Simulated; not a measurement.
# Run report: Hf2S, geometry relaxation (part 1 of 2)

Hf2S (slab, 9 atoms in the cell), computed with DFT PBE, scalar-relativistic, plane waves, PAW, no spin polarisation.

The structure derives from a Materials Project entry. The input holds or restrains some coordinates. Forces given for the steps count only the free coordinates. It belongs to a series of runs on one base structure; here: clean surface, atoms relaxed. Figures and captions count atoms from 1; the log counts them from 0 in places.

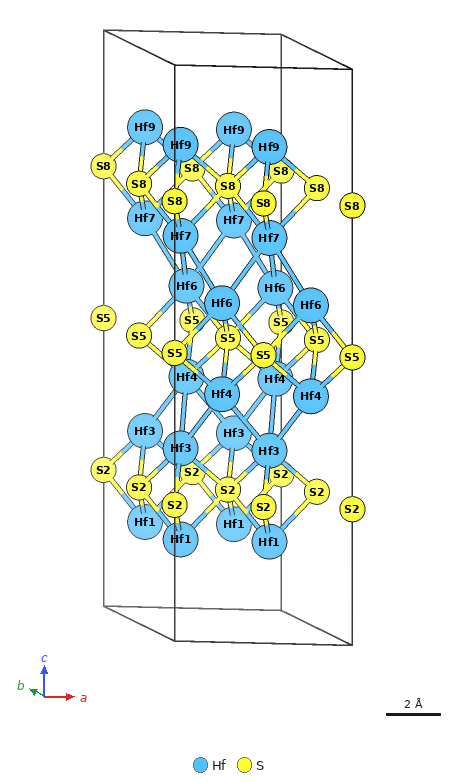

Figure 1. The starting structure (ball-and-stick view of the 2 × 2 repeat of the cell, with the vacuum cut short, seen slightly off an axis; atoms are numbered from 1 in the order of the input). An atom can appear more than once, as a periodic image. Near neighbours in the periodic cell (some may lie outside the picture): Hf has 3 S at 2.62 Å; S has 6 Hf at 2.62 Å; Hf has 3 Hf at 3.05 Å and 3 S at 2.62 Å.

### Input
```yaml
crystal:
  lattice:
    - [3.37427377, 0.0, 0.0]
    - [-1.68713688, 2.9222068, 0.0]
    - [0.0, 0.0, 35.228215122]
  atoms:
    - { symbol: Hf, position: [0.33333333, 0.66666666, 0.2838633739] }
    - { symbol: S, position: [0.0, 0.0, 0.3336928659] }
    - { symbol: Hf, position: [0.33333333, 0.66666666, 0.3835223579] }
    - { symbol: Hf, position: [0.66666667, 0.33333334, 0.450170508] }
    - { symbol: S, position: [0.0, 0.0, 0.5] }
    - { symbol: Hf, position: [0.66666667, 0.33333334, 0.549829492] }
    - { symbol: Hf, position: [0.33333333, 0.66666666, 0.6164776421] }
    - { symbol: S, position: [0.0, 0.0, 0.6663071341] }
    - { symbol: Hf, position: [0.33333333, 0.66666666, 0.7161366261] }
basis:
  ecutwfc: 420.0
  fft_grid_basis: typed
kpoints:
  mp_grid: { grid: [9, 9, 1] }
hamiltonian:
  xc: pbe
scf:
  occupations: { method: gaussian, width: 0.05 }
output:
  forces: true
  eigenvalues: true
efield:
  axis: 3
  dipole_correction: true
  ramp_width: 0.04
relax:
  adjacent_minimum: "off"
  f_tol: 0.04
  max_steps: 40
  constraints: [{ sites: [0, 1, 2, 3] }]
```

Run on 1 thread of AMD EPYC (Zen 5), 32 GiB of memory available, shared host.

Command:
```bash
dft run input.yaml --threads 1 --pin off --max-ram 2211MiB --backend cpu --events-out ev --progress --plain --runs-dir out
```

### What the program printed
```
Engine: dft, x86_64-unknown-linux-gnu
Pseudopotentials: kind: paw
Pseudopotential: Hf, paw, valence charge 26, recommended cutoff 420 eV (normal), Hf.paw
Pseudopotential: S, paw, valence charge 6, recommended cutoff 420 eV (normal), S.paw
Functional definition: PBE
  parameter kappa = 0.804
  parameter beta = 0.06672455060314922
  exchange = pbe_x(kappa = kappa, mu = beta*pi^2/3)
  correlation = pbe_c(beta = beta)
Crystal: 9 atoms, lattice volume = 347.362 Å³
Basis set: ecut = 420 eV, 6837 PW (Γ), exchange–correlation on 48×48×480 points (8 copies of the dense FFT grid, shifted against one another)
Bands: 105, of which v1, the nominal top of the filled ones, is band 87 counted from 1 (86 counted from 0)
Symmetry: 6 space group operations
k-points: 12 of 81 (time reversal used)
Non-local potential: Hf, projectors of the file, l = 0: 3, l = 1: 2, l = 2: 2, l = 3: 3
Non-local potential: S, projectors of the file, l = 0: 2, l = 1: 2, l = 2: 2
PAW form: soft (Blöchl's): semilocal exchange-correlation on the pseudo side does not see the compensation charge
PAW one-centre angular grid: Hf, 590 points (default); XC on 64 Gauss nodes
PAW one-centre angular grid: S, 110 points (default); XC on 64 Gauss nodes
Initial density: superposition of atomic densities (neutral atoms: chi_scale 0, normalization atom), corrected by the library's trained network
Initial wavefunctions: pseudopotential atomic-orbital guess
Functional: x = pbe(κ = 0.804, μ = 0.2195149727645171), c = pbe(β = 0.06672455060314922)
SCF iter   1: F=—  HF=-97040.802606 eV  |F-HF|=—  |Δ(HF+E_count)|=         —  Δρ=6.31e-3  dr2=5.38e0  ethr=1.77e-3  p=0.000 e·Å  D=3.15e-13 V/Å  ΔV_dip=-0.00 eV  dr2_dipole=5.06e-7  V_vac-E_F(+/−)=4.67/4.67 eV  ⟨swp⟩=7.2  Hψ=4878  notcnv=0  defer=31
efield: sawtooth ramp at fractional position 0.9800 (placed from the atoms, in the widest stretch of the axis that holds none; the zero of the levels goes with the place), width 0.0400; the density the first Hamiltonian is built on has a dipole p = 0.000 e·Å; the dipole correction subtracts the counter field D = 3.15e-13 V/Å, which shifts the + side's vacuum level by -0.00 eV against the − side's; the planar-averaged density in the ramp window peaks in size at 5.7e-6 e/Å³
preconditioner: auto → LDOS  [metal: Δε(μ)=0.018 eV  Ē_g=16.969 eV  σ=0.050 eV  W_gap=0.20  n_scr=104 (ndim 8)  ℏωp=25.4 eV  f_vac=0.464  D(μ)=9.39/eV (n_scr^D=54)  β→1.0]
SCF iter   2: F=—  HF=-97040.708786 eV  |F-HF|=—  |Δ(HF+E_count)|=   9.38e-2  Δρ=2.83e-3  dr2=2.18e-1  ethr=1.77e-3  p=-0.000 e·Å  D=-4.47e-5 V/Å  ΔV_dip=0.00 eV  dr2_dipole=3.22e-6  V_vac-E_F(+/−)=4.46/4.46 eV  ⟨swp⟩=2.0  Hψ=1539  notcnv=0  defer=121
SCF iter   3: F=—  HF=-97040.753402 eV  |F-HF|=—  |Δ(HF+E_count)|=   4.46e-2  Δρ=4.09e-3  dr2=5.99e-1  ethr=1.25e-4  p=-0.000 e·Å  D=-1.59e-5 V/Å  ΔV_dip=0.00 eV  dr2_dipole=1.45e-5  V_vac-E_F(+/−)=4.38/4.38 eV  ⟨swp⟩=3.0  Hψ=2236  notcnv=0  defer=121
SCF iter   4: F=—  HF=-97040.707457 eV  |F-HF|=—  |Δ(HF+E_count)|=   4.59e-2  Δρ=1.35e-3  dr2=1.14e-1  ethr=1.25e-4  p=-0.000 e·Å  D=-1.02e-5 V/Å  ΔV_dip=0.00 eV  dr2_dipole=6.71e-8  V_vac-E_F(+/−)=4.36/4.36 eV  ⟨swp⟩=2.8  Hψ=1735  notcnv=0  defer=127
SCF iter   5: F=—  HF=-97040.702362 eV  |F-HF|=—  |Δ(HF+E_count)|=   5.10e-3  Δρ=3.37e-4  dr2=9.04e-3  ethr=6.55e-5  p=-0.000 e·Å  D=-7.29e-6 V/Å  ΔV_dip=0.00 eV  dr2_dipole=5.40e-7  V_vac-E_F(+/−)=4.34/4.34 eV  ⟨swp⟩=2.0  Hψ=1310  notcnv=0  defer=129
SCF iter   6: F=—  HF=-97040.702180 eV  |F-HF|=—  |Δ(HF+E_count)|=   1.82e-4  Δρ=1.53e-4  dr2=3.27e-4  ethr=5.20e-6  p=-0.000 e·Å  D=-4.16e-6 V/Å  ΔV_dip=0.00 eV  dr2_dipole=1.81e-7  V_vac-E_F(+/−)=4.33/4.33 eV  ⟨swp⟩=2.1  Hψ=1266  notcnv=0  defer=129
SCF iter   7: F=-97040.702122 eV  HF=-97040.702131 eV  |F-HF|=9.12e-6  |Δ(HF+E_count)|=   4.88e-5  Δρ=5.55e-5  dr2=1.20e-5  ethr=2.30e-8  p=-0.000 e·Å  D=-2.13e-6 V/Å  ΔV_dip=0.00 eV  dr2_dipole=4.10e-8  V_vac-E_F(+/−)=4.32/4.32 eV  ⟨swp⟩=12.8  Hψ=7768  notcnv=0
SCF 1 converged in 7 iterations: F = -97040.702122 eV  dr2 = 1.20e-5
  greatest PAW one-centre occupation: 0.998 electrons in one spin orbital (limit 2), on the Hf atom at site 2 (counted from 0), in its partial waves of l = 0
relax step   1: F+E_penalty+E_count = -97040.70212236 eV  Δ(F+E_penalty+E_count) = +0.000e0 eV  max|allowed force component| = 3.293e-1 eV/Å  Δτ_max = 0.0000 Å  (7 SCF iters, dr2 threshold 4.00e-5 eV, accepted)
Initial density: handed on by an earlier stage of this run
Initial wavefunctions: those handed on with the density
SCF iter   1: F=—  HF=-97040.714965 eV  |F-HF|=—  |Δ(HF+E_count)|=         —  Δρ=7.86e-3  dr2=5.68e0  ethr=3.10e-3  p=-0.000 e·Å  D=-2.13e-6 V/Å  ΔV_dip=0.00 eV  dr2_dipole=3.70e0  V_vac-E_F(+/−)=4.36/4.36 eV  ⟨swp⟩=4.0  Hψ=2885  notcnv=0  defer=53
efield: sawtooth ramp at fractional position 0.9800 (handed on by an earlier solve), width 0.0400; the density the first Hamiltonian is built on has a dipole p = -0.000 e·Å; the dipole correction subtracts the counter field D = -2.13e-6 V/Å, which shifts the + side's vacuum level by +0.00 eV against the − side's; the planar-averaged density in the ramp window peaks in size at 3.0e-7 e/Å³
preconditioner: auto → LDOS  [metal: Δε(μ)=0.031 eV  Ē_g=16.916 eV  σ=0.050 eV  W_gap=0.33  n_scr=104 (ndim 8)  ℏωp=25.4 eV  f_vac=0.459  D(μ)=8.02/eV (n_scr^D=22)  β→1.0]
SCF iter   2: F=—  HF=-97040.736108 eV  |F-HF|=—  |Δ(HF+E_count)|=   2.11e-2  Δρ=5.50e-3  dr2=2.88e0  ethr=3.10e-3  p=-0.012 e·Å  D=-6.26e-3 V/Å  ΔV_dip=0.22 eV  dr2_dipole=3.60e-2  V_vac-E_F(+/−)=4.53/4.31 eV  ⟨swp⟩=2.0  Hψ=1519  notcnv=0  defer=126
SCF iter   3: F=—  HF=-97040.646581 eV  |F-HF|=—  |Δ(HF+E_count)|=   8.95e-2  Δρ=1.21e-3  dr2=5.43e-2  ethr=1.66e-3  p=-0.008 e·Å  D=-3.96e-3 V/Å  ΔV_dip=0.14 eV  dr2_dipole=6.82e-3  V_vac-E_F(+/−)=4.44/4.30 eV  ⟨swp⟩=2.0  Hψ=1223  notcnv=0  defer=135
SCF iter   4: F=—  HF=-97040.647517 eV  |F-HF|=—  |Δ(HF+E_count)|=   9.35e-4  Δρ=9.43e-4  dr2=2.34e-2  ethr=3.12e-5  p=-0.007 e·Å  D=-3.56e-3 V/Å  ΔV_dip=0.13 eV  dr2_dipole=4.46e-4  V_vac-E_F(+/−)=4.42/4.29 eV  ⟨swp⟩=2.2  Hψ=1975  notcnv=0  defer=131
SCF iter   5: F=—  HF=-97040.644916 eV  |F-HF|=—  |Δ(HF+E_count)|=   2.60e-3  Δρ=2.93e-4  dr2=3.03e-3  ethr=1.35e-5  p=-0.007 e·Å  D=-3.56e-3 V/Å  ΔV_dip=0.13 eV  dr2_dipole=1.41e-4  V_vac-E_F(+/−)=4.41/4.29 eV  ⟨swp⟩=2.0  Hψ=1800  notcnv=0  defer=131
SCF iter   6: F=—  HF=-97040.644673 eV  |F-HF|=—  |Δ(HF+E_count)|=   2.43e-4  Δρ=1.12e-4  dr2=9.62e-5  ethr=1.74e-6  p=-0.007 e·Å  D=-3.48e-3 V/Å  ΔV_dip=0.12 eV  dr2_dipole=4.11e-5  V_vac-E_F(+/−)=4.41/4.28 eV  ⟨swp⟩=2.2  Hψ=1561  notcnv=0  defer=131
SCF iter   7: F=—  HF=-97040.644681 eV  |F-HF|=—  |Δ(HF+E_count)|=   8.50e-6  Δρ=5.69e-5  dr2=2.35e-5  ethr=5.53e-8  p=-0.007 e·Å  D=-3.43e-3 V/Å  ΔV_dip=0.12 eV  dr2_dipole=1.36e-5  V_vac-E_F(+/−)=4.40/4.28 eV  ⟨swp⟩=2.3  Hψ=1829  notcnv=0  defer=131
SCF iter   8: F=-97040.644689 eV  HF=-97040.644690 eV  |F-HF|=7.74e-7  |Δ(HF+E_count)|=   8.92e-6  Δρ=1.99e-5  dr2=3.73e-6  ethr=3.89e-9  p=-0.006 e·Å  D=-3.35e-3 V/Å  ΔV_dip=0.12 eV  dr2_dipole=7.58e-8  V_vac-E_F(+/−)=4.40/4.28 eV  ⟨swp⟩=13.2  Hψ=6577  notcnv=0
SCF 2 converged in 8 iterations: F = -97040.644689 eV  dr2 = 3.73e-6
relax step   2: F+E_penalty+E_count = -97040.64468928 eV  Δ(F+E_penalty+E_count) = +5.743e-2 eV  max|allowed force component| = 7.765e-1 eV/Å  Δτ_max = 0.1942 Å  (8 SCF iters, dr2 threshold 6.78e-6 eV, rejected (line search))
iter 1 solved again at ethr=1.02e-3 eV; its pass at ethr=3.10e-3 eV (dr2=1.77e0 eV) is discarded
SCF iter   1: F=—  HF=-97040.740850 eV  |F-HF|=—  |Δ(HF+E_count)|=         —  Δρ=4.80e-3  dr2=1.51e0  ethr=1.02e-3  p=-0.006 e·Å  D=-3.35e-3 V/Å  ΔV_dip=0.12 eV  dr2_dipole=1.18e0  V_vac-E_F(+/−)=4.37/4.26 eV  ⟨swp⟩=1.0  Hψ=3850  notcnv=0  defer=129
efield: sawtooth ramp at fractional position 0.9800 (handed on by an earlier solve), width 0.0400; the density the first Hamiltonian is built on has a dipole p = -0.006 e·Å; the dipole correction subtracts the counter field D = -3.35e-3 V/Å, which shifts the + side's vacuum level by +0.12 eV against the − side's; the planar-averaged density in the ramp window peaks in size at 6.8e-8 e/Å³
preconditioner: auto → LDOS  [metal: Δε(μ)=0.028 eV  Ē_g=16.936 eV  σ=0.050 eV  W_gap=0.30  n_scr=104 (ndim 8)  ℏωp=25.4 eV  f_vac=0.463  D(μ)=8.14/eV (n_scr^D=22)  β→1.0]
SCF iter   2: F=—  HF=-97040.741164 eV  |F-HF|=—  |Δ(HF+E_count)|=   3.14e-4  Δρ=2.86e-3  dr2=3.05e-1  ethr=8.68e-4  p=-0.001 e·Å  D=-6.70e-4 V/Å  ΔV_dip=0.02 eV  dr2_dipole=2.87e-3  V_vac-E_F(+/−)=4.33/4.30 eV  ⟨swp⟩=2.4  Hψ=1383  notcnv=0  defer=130
SCF iter   3: F=—  HF=-97040.722715 eV  |F-HF|=—  |Δ(HF+E_count)|=   1.84e-2  Δρ=1.75e-3  dr2=9.57e-2  ethr=1.75e-4  p=-0.001 e·Å  D=-6.68e-4 V/Å  ΔV_dip=0.02 eV  dr2_dipole=1.58e-3  V_vac-E_F(+/−)=4.33/4.31 eV  ⟨swp⟩=2.8  Hψ=1858  notcnv=0  defer=130
SCF iter   4: F=—  HF=-97040.714511 eV  |F-HF|=—  |Δ(HF+E_count)|=   8.20e-3  Δρ=4.58e-4  dr2=7.85e-3  ethr=5.50e-5  p=-0.002 e·Å  D=-8.01e-4 V/Å  ΔV_dip=0.03 eV  dr2_dipole=2.93e-4  V_vac-E_F(+/−)=4.34/4.31 eV  ⟨swp⟩=2.0  Hψ=1460  notcnv=0  defer=130
SCF iter   5: F=—  HF=-97040.713999 eV  |F-HF|=—  |Δ(HF+E_count)|=   5.12e-4  Δρ=1.55e-4  dr2=5.64e-4  ethr=4.51e-6  p=-0.002 e·Å  D=-8.29e-4 V/Å  ΔV_dip=0.03 eV  dr2_dipole=1.68e-4  V_vac-E_F(+/−)=4.34/4.31 eV  ⟨swp⟩=2.2  Hψ=1542  notcnv=0  defer=130
SCF iter   6: F=—  HF=-97040.714011 eV  |F-HF|=—  |Δ(HF+E_count)|=   1.24e-5  Δρ=9.90e-5  dr2=2.13e-4  ethr=3.24e-7  p=-0.002 e·Å  D=-8.83e-4 V/Å  ΔV_dip=0.03 eV  dr2_dipole=1.01e-4  V_vac-E_F(+/−)=4.34/4.31 eV  ⟨swp⟩=2.4  Hψ=1830  notcnv=0  defer=130
SCF iter   7: F=—  HF=-97040.714024 eV  |F-HF|=—  |Δ(HF+E_count)|=   1.21e-5  Δρ=5.21e-5  dr2=3.11e-5  ethr=1.22e-7  p=-0.002 e·Å  D=-9.12e-4 V/Å  ΔV_dip=0.03 eV  dr2_dipole=1.50e-5  V_vac-E_F(+/−)=4.34/4.31 eV  ⟨swp⟩=2.0  Hψ=1284  notcnv=0  defer=130
SCF iter   8: F=—  HF=-97040.713862 eV  |F-HF|=—  |Δ(HF+E_count)|=   1.61e-4  Δρ=3.03e-5  dr2=8.29e-6  ethr=1.79e-8  p=-0.002 e·Å  D=-9.73e-4 V/Å  ΔV_dip=0.03 eV  dr2_dipole=8.67e-10  V_vac-E_F(+/−)=4.34/4.31 eV  ⟨swp⟩=2.0  Hψ=1803  notcnv=0  defer=130
SCF iter   9: F=—  HF=-97040.713863 eV  |F-HF|=—  |Δ(HF+E_count)|=   7.30e-7  Δρ=1.27e-5  dr2=1.03e-6  ethr=4.76e-9  p=-0.002 e·Å  D=-1.02e-3 V/Å  ΔV_dip=0.04 eV  dr2_dipole=1.46e-8  V_vac-E_F(+/−)=4.34/4.31 eV  ⟨swp⟩=2.0  Hψ=1538  notcnv=0  defer=130
SCF iter  10: F=—  HF=-97040.713864 eV  |F-HF|=—  |Δ(HF+E_count)|=   4.52e-7  Δρ=5.35e-6  dr2=4.35e-7  ethr=5.94e-10  p=-0.002 e·Å  D=-1.06e-3 V/Å  ΔV_dip=0.04 eV  dr2_dipole=4.32e-8  V_vac-E_F(+/−)=4.35/4.31 eV  ⟨swp⟩=2.7  Hψ=2164  notcnv=0  defer=130
SCF iter  11: F=—  HF=-97040.713864 eV  |F-HF|=—  |Δ(HF+E_count)|=   5.85e-8  Δρ=3.26e-6  dr2=1.15e-7  ethr=2.50e-10  p=-0.002 e·Å  D=-1.08e-3 V/Å  ΔV_dip=0.04 eV  dr2_dipole=3.01e-11  V_vac-E_F(+/−)=4.35/4.31 eV  ⟨swp⟩=2.0  Hψ=2123  notcnv=0  defer=130
SCF iter  12: F=-97040.713864 eV  HF=-97040.713864 eV  |F-HF|=1.67e-8  |Δ(HF+E_count)|=   1.26e-8  Δρ=1.14e-6  dr2=2.75e-8  ethr=5.75e-11  p=-0.002 e·Å  D=-1.09e-3 V/Å  ΔV_dip=0.04 eV  dr2_dipole=9.04e-9  V_vac-E_F(+/−)=4.35/4.31 eV  ⟨swp⟩=12.8  Hψ=6013  notcnv=0
SCF 3 converged in 12 iterations: F = -97040.713864 eV  dr2 = 2.75e-8
relax step   3: F+E_penalty+E_count = -97040.71386364 eV  Δ(F+E_penalty+E_count) = -1.174e-2 eV  max|allowed force component| = 3.629e-2 eV/Å  Δτ_max = 0.0745 Å  (12 SCF iters, accepted)
```

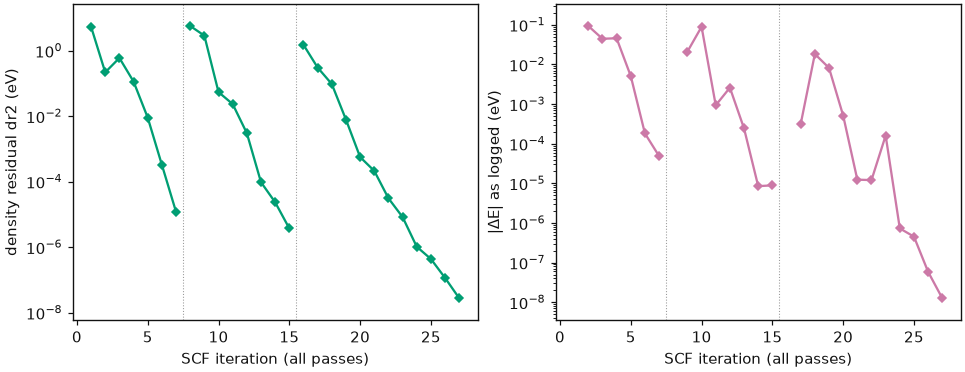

Figure 2. Convergence of the self-consistent field: density residual dr2 and size of the energy change against the SCF iteration. The dotted lines part the SCF passes of the relaxation: geometry steps, rejected trials and re-solves on a re-selected basis. The passes take 7, 8 and 12 iterations.

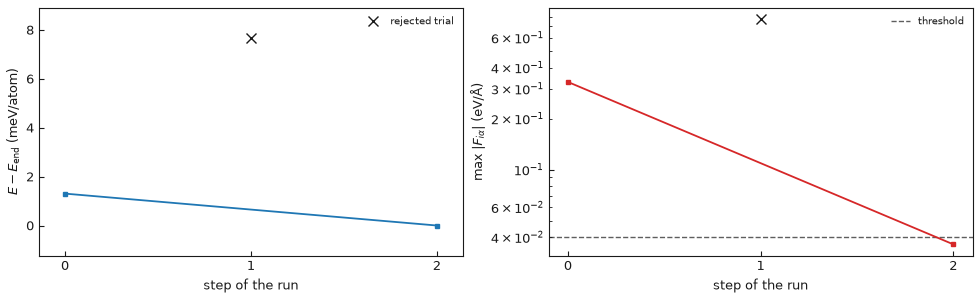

Figure 3. Progress of the restrained relaxation, step by step (the first geometry is step 0 here and step 1 in the log).

Time and hardware: the PBE relaxation behind this (9 atoms in its input) needed 47 s of wall time on one thread of AMD EPYC 9R45 (Zen 5). The machine was shared with other jobs. The program was a development build.
